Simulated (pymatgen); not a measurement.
# Sr₂TiMnO₆ seen with X-rays and with neutrons

Sr₂TiMnO₆ in the cubic space group Fm3̄m, with a = 7.787 Å (computed by DFT). Both patterns were computed from this one structure by kinematic theory, for Cu Kα radiation (1.5418 Å) and neutrons of 1.5402 Å (nuclear scattering alone). The axis d doesn’t depend on the wavelength, so lines of the same planes stand at the same place.

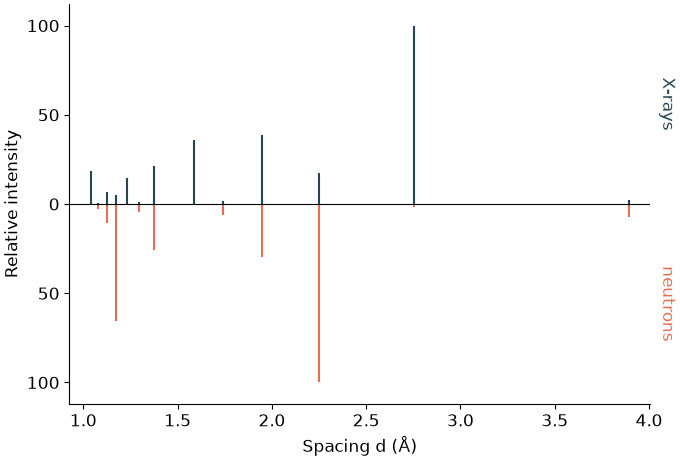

In the range that both cover, (220) (d = 2.753 Å) is the strongest line with X-rays and (222) (d = 2.248 Å) with neutrons. (222) goes from 17 % with X-rays to 100 % with neutrons. (220) goes from 100 % with X-rays to 2 % with neutrons. X-rays scatter from electrons, so Sr with 38 of them outweighs O with 8, and the atoms' scattering falls off towards small d. Neutrons scatter from nuclei, without such a fall-off, and with scattering lengths that have nothing to do with the number of electrons: 7.0 fm for Sr, −3.7 fm for Mn, −3.4 fm for Ti and 5.8 fm for O. The negative sign of Mn and Ti means a phase opposite to that of the other nuclei. The X-ray pattern was computed with B factors of 0.3 to 0.4 Å², the neutron pattern with B factors of 1.2 to 1.9 Å². Both patterns are scaled to their strongest line in the range shown; lines under about 1 % are missing. The structure is taken as given: this run doesn't tell whether it is the form that the compound takes at room conditions.

Wall times of the underlying runs (pymatgen, Sr2TiMnO6), all on 1 thread of Arm Neoverse V1, shared host:

| run | wall time |
| --- | --- |
| X-ray powder pattern | 1.6 s |
| neutron powder pattern | 1.8 s |
